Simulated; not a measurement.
**Al2GeH7N: trial inputs and their diagnosis**

3 inputs were typed for Al2GeH7N. Each is run as it stands; the log then has to tell whether the result can be used.

Computed with an electronic-structure code, Gaussian basis. Level: the settings change from run to run.

## (1) The relaxed structure

An earlier PBE0-D4 in a triple-zeta def2 set relaxation fixed the geometry.

SMILES `[NH2][AlH][AlH][GeH3]`, 11 atoms, charge 0, spin multiplicity 1.

Atoms are counted from 1 here; the program's logs count them from 0.

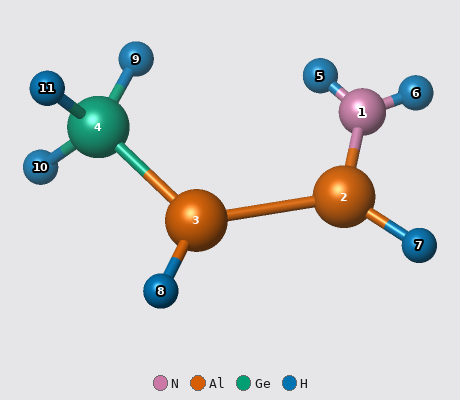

The structure; nitrogen pink, aluminium orange, germanium teal, hydrogen blue; atoms are numbered from 1 in the order of the file.

## (2) Try 1

Contents of in.yaml:

```yaml
crystal:
  periodic: [false, false, false]
  atoms:
    - {symbol: N, position_ang: [-0.085186, 1.686325, 0.113711]}
    - {symbol: Al, position_ang: [0.908379, 1.039643, 0.428539]}
    - {symbol: Al, position_ang: [0.635744, -0.749432, 0.217668]}
    - {symbol: Ge, position_ang: [-0.725584, -1.172457, -0.455315]}
    - {symbol: H, position_ang: [-0.665916, 1.398993, -0.146716]}
    - {symbol: H, position_ang: [-0.133262, 2.046475, 0.170644]}
    - {symbol: H, position_ang: [1.747987, 1.638558, 0.921773]}
    - {symbol: H, position_ang: [1.292008, -1.518393, 0.443600]}
    - {symbol: H, position_ang: [-1.449515, -0.594884, -0.579627]}
    - {symbol: H, position_ang: [-0.468259, -1.883320, -1.190500]}
    - {symbol: H, position_ang: [-1.231726, -2.077079, 0.158518]}
basis:
  gaussian: {orbitals: def2-SVP, nuclear_model: gaussian}
hamiltonian: {xc: {name: wPBEh}}
scf: {lower_state_search: light}
```

Run with:

```
$ dft run in.yaml --threads 4 --pin off --events-out ev --progress --plain --max-ram 10444MiB
```

Output:

```text
Functional definition: wPBEh
  name "wPBEh"
  cite "Heyd, Scuseria & Ernzerhof, J. Chem. Phys. 118, 8207 (2003) doi:10.1063/1.1564060"
  cite "Krukau, Vydrov, Izmaylov & Scuseria, J. Chem. Phys. 125, 224106 (2006) doi:10.1063/1.2404663"
  cite "Heyd & Scuseria, J. Chem. Phys. 120, 7274 (2004) doi:10.1063/1.1668634"
  cite "Ernzerhof & Perdew, J. Chem. Phys. 109, 3313 (1998) doi:10.1063/1.476928"
  cite "Perdew, Burke & Ernzerhof, Phys. Rev. Lett. 77, 3865 (1996) doi:10.1103/PhysRevLett.77.3865"
  parent pbe
  parameter a = 0.25
  parameter omega = 0.11/bohr
  exchange = wpbe_x - a*pbe_x_sr(omega) + a*exact_x_sr(omega)
  correlation = pbe_c
1132 factors; integrals over basis functions are off by at most 9.2e-4 eV
101 factors; integrals over basis functions are off by at most 2.7e-7 eV
mean field evaluation 1: about -71154.0368 eV, gradient 1.1e2 eV
mean field evaluation 2: about -71104.2997 eV, gradient 1.6e2 eV
mean field evaluation 4: about -71174.3867 eV, gradient 1.1e1 eV
mean field evaluation 8: about -71174.8507 eV, gradient 1.0e0 eV
mean field evaluation 16: about -71174.8523 eV, gradient 1.1e-4 eV
mean field -71174.85230972 eV, -2615.6275783347 hartree, gradient 2.7e-5 eV, S^2 0.000000; 0 other end points of the search recorded, 0 dependent functions left out
reference -71174.85235361 eV, -2615.6275799473 hartree; 36, 36 occupied and 81, 81 virtual orbitals, 1132 factors
Total energy: -71174.85235361 eV, -2615.6275799473 hartree
```

Wall time 0.7 s (4 threads of AMD EPYC 9R45, shared host); peak memory 0.31 GiB.

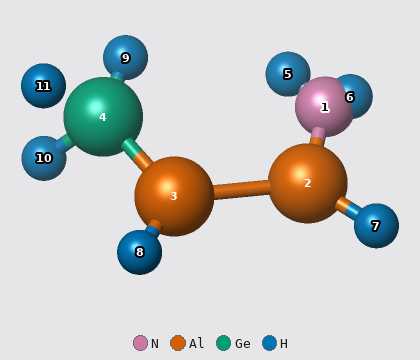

The geometry of this input.

Diagnosis: The run converged, but a converged run isn't a right one. The geometry is squeezed well below its size. The shortest distance is 0.37 Å (N1–H6), against 1.01 Å in the relaxed molecule. Its energy is no property of the relaxed molecule. To mend it, use the relaxed coordinates.

## (3) Try 2

Contents of in.yaml:

```yaml
crystal:
  periodic: [false, false, false]
  atoms:
    - {symbol: N, position_ang: [-0.026422, 2.454357, 0.049362]}
    - {symbol: Al, position_ang: [1.315079, 1.468455, 0.793115]}
    - {symbol: Al, position_ang: [1.135704, -1.122084, 0.222135]}
    - {symbol: Ge, position_ang: [-0.944472, -1.925765, -0.693205]}
    - {symbol: H, position_ang: [-0.788236, 2.045723, -0.316441]}
    - {symbol: H, position_ang: [-0.408528, 3.585429, 0.092217]}
    - {symbol: H, position_ang: [2.401756, 2.370000, 1.395224]}
    - {symbol: H, position_ang: [2.188097, -2.175895, 0.707765]}
    - {symbol: H, position_ang: [-2.033414, -0.911762, -0.994784]}
    - {symbol: H, position_ang: [-0.657865, -2.600297, -2.203070]}
    - {symbol: H, position_ang: [-1.796938, -2.989919, 0.300768]}
basis:
  gaussian: {orbitals: aug-cc-pVTZ}
magnetization: {spin_polarized: true, initial_magnetization: 0}
hamiltonian: {xc: {name: SPW92}, pseudopotentials: {relativity: scalar}}
relax: {f_tol: 0.0001, max_steps: 1}
output: {forces: true}
```

Launched as before.

Output:

```text
Functional definition: SPW92
  name "SPW92"
  cite "Dirac, Proc. Camb. Phil. Soc. 26, 376 (1930) doi:10.1017/S0305004100016108"
  cite "Slater, Phys. Rev. 81, 385 (1951) doi:10.1103/PhysRev.81.385"
  cite "Perdew & Wang, Phys. Rev. B 45, 13244 (1992) doi:10.1103/PhysRevB.45.13244"
  exchange = slater_x
  correlation = pw_c
1792 factors; their error is unknown
mean field evaluation 1: about -71634.7800 eV, gradient 6.0e1 eV
mean field evaluation 2: about -71550.7187 eV, gradient 1.1e2 eV
mean field evaluation 4: about -71648.7918 eV, gradient 9.3e0 eV
mean field evaluation 8: about -71649.4855 eV, gradient 1.1e-1 eV
mean field evaluation 16: about -71649.4494 eV, gradient 4.2e-3 eV
mean field -71649.44943219 eV, -2633.0687008919 hartree, gradient 8.8e-6 eV, S^2 0.000000; 0 other end points of the search recorded, 0 dependent functions left out
the calculation of the forces begins
reference -71649.44952375 eV, -2633.0687042565 hartree; 36, 36 occupied and 330, 330 virtual orbitals, 1792 factors
relax step   1: F+E_penalty+E_count = -71649.44943219 eV  Δ(F+E_penalty+E_count) = +0.000e0 eV  max|allowed force component| = 5.366e0 eV/Å  Δτ_max = 0.0000 Å  (37 SCF iters, accepted)
Error: geometry relaxation did not converge after 1 steps: max|allowed force component| = 5.37e0 eV/Å (threshold 1.0e-4). Raise `relax.max_steps` over both its present limit and 1, loosen `relax.f_tol`, or start from a geometry closer to equilibrium. Where this run's directory can be resumed (`checkpoint.write`), a resume goes on for up to `relax.max_steps` more
```

It took 2.5 s on 4 threads of AMD EPYC 9R45, shared host; peak memory 0.86 GiB.

Diagnosis: It stopped unconverged. The relaxation is allowed too few steps for its threshold. The start was also shaken off the relaxed geometry, so there is far to go. Cure: raise relax.max_steps.

## (4) Try 3

Contents of in.yaml:

```yaml
crystal:
  periodic: [false, false, false]
  atoms:
    - {symbol: N, position_ang: [-0.229970, 4.552419, 0.358138]}
    - {symbol: Al, position_ang: [2.452268, 2.806630, 1.349701]}
    - {symbol: Al, position_ang: [2.002305, -2.023173, 0.685557]}
    - {symbol: Ge, position_ang: [-1.958794, -3.692706, -1.229173]}
    - {symbol: H, position_ang: [-1.797713, 3.776735, -0.396075]}
    - {symbol: H, position_ang: [-0.419715, 6.445465, 0.460671]}
    - {symbol: H, position_ang: [4.718884, 4.423468, 2.488429]}
    - {symbol: H, position_ang: [4.069238, -4.099067, 1.397137]}
    - {symbol: H, position_ang: [-3.913124, -1.605954, -1.825562]}
    - {symbol: H, position_ang: [-1.474802, -5.084230, -3.749534]}
    - {symbol: H, position_ang: [-3.325179, -5.607304, 0.499260]}
basis:
  gaussian: {orbitals: STO-3G}
hamiltonian: {xc: {name: LC-wPBE}}
accuracy: high
output: {forces: true}
```

The command is unchanged.

Output (excerpt; [...] marks lines left out):

```text
Functional definition: LC-wPBE
  name "LC-wPBE"
  cite "Vydrov & Scuseria, J. Chem. Phys. 125, 234109 (2006) doi:10.1063/1.2409292"
  cite "Heyd & Scuseria, J. Chem. Phys. 120, 7274 (2004) doi:10.1063/1.1668634"
  cite "Ernzerhof & Perdew, J. Chem. Phys. 109, 3313 (1998) doi:10.1063/1.476928"
  cite "Perdew, Burke & Ernzerhof, Phys. Rev. Lett. 77, 3865 (1996) doi:10.1103/PhysRevLett.77.3865"
  parent pbe
[...]
669 factors; integrals over basis functions are off by at most 2.9e-8 eV
382 factors; integrals over basis functions are off by at most 2.0e-9 eV
[...]
mean field -70418.30319544 eV, -2587.8249111923 hartree, gradient 1.1e-8 eV, S^2 0.000000; 6 other end points of the search recorded, 0 dependent functions left out
[...]
reference -70418.30319544 eV, -2587.8249111923 hartree; 36, 36 occupied and 12, 12 virtual orbitals, 669 factors
[...]
Atom 1 at     2.452268     2.806630     1.349701 Å, force     1.097286     1.609401     0.557863 eV/Å
Atom 2 at     2.002305    -2.023173     0.685557 Å, force     1.559488    -1.889864     0.505033 eV/Å
Atom 3 at    -1.958794    -3.692706    -1.229173 Å, force    -2.903183    -1.442717    -1.441015 eV/Å
Atom 4 at    -1.797713     3.776735    -0.396075 Å, force     4.709852     2.776319     2.241936 eV/Å
Atom 5 at    -0.419715     6.445465     0.460671 Å, force     0.244625    -5.894153    -0.565000 eV/Å
Atom 6 at     4.718884     4.423468     2.488429 Å, force    -1.609997    -1.151893    -0.794146 eV/Å
Atom 7 at     4.069238    -4.099067     1.397137 Å, force    -1.696118     1.747155    -0.579645 eV/Å
Atom 8 at    -3.913124    -1.605954    -1.825562 Å, force     2.038020    -2.134309     0.627252 eV/Å
Atom 9 at    -1.474802    -5.084230    -3.749534 Å, force    -0.542348     1.537425     2.825766 eV/Å
Atom 10 at    -3.325179    -5.607304     0.499260 Å, force     1.536015     2.128414    -1.946380 eV/Å
Dipole moment:     1.518740     0.406141     0.706854 e Å
```

Run time: 2.9 s. Hardware: 4 threads of AMD EPYC 9R45, shared host.

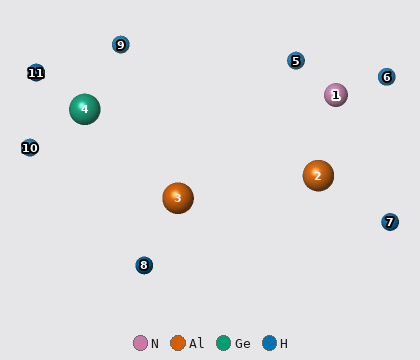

The geometry of this input.

What is wrong: It ended without an error, which proves nothing about the input. The coordinates are in bohr but typed as ångström. The shortest distance is 1.90 Å (N1–H5), against 1.01 Å in the relaxed molecule. Its energy is no property of the relaxed molecule. Fix: take the coordinates from the file in ångström.

## (5) How the tries ended

| try | level | ended | cause | time |
| --- | --- | --- | --- | --- |
| 1 | wPBEh/def2-SVP | converged | the geometry is squeezed well below its size | 0.7 s |
| 2 | SPW92/aug-cc-pVTZ | not converged | the relaxation is allowed too few steps for its threshold | 2.5 s |
| 3 | LC-wPBE/STO-3G | converged | the coordinates are in bohr but typed as ångström | 2.9 s |

In words: 2 converged, 1 not converged. The dangerous case is the input that converges on a wrong geometry, charge, spin, basis or grid: often only a look at the input shows it.
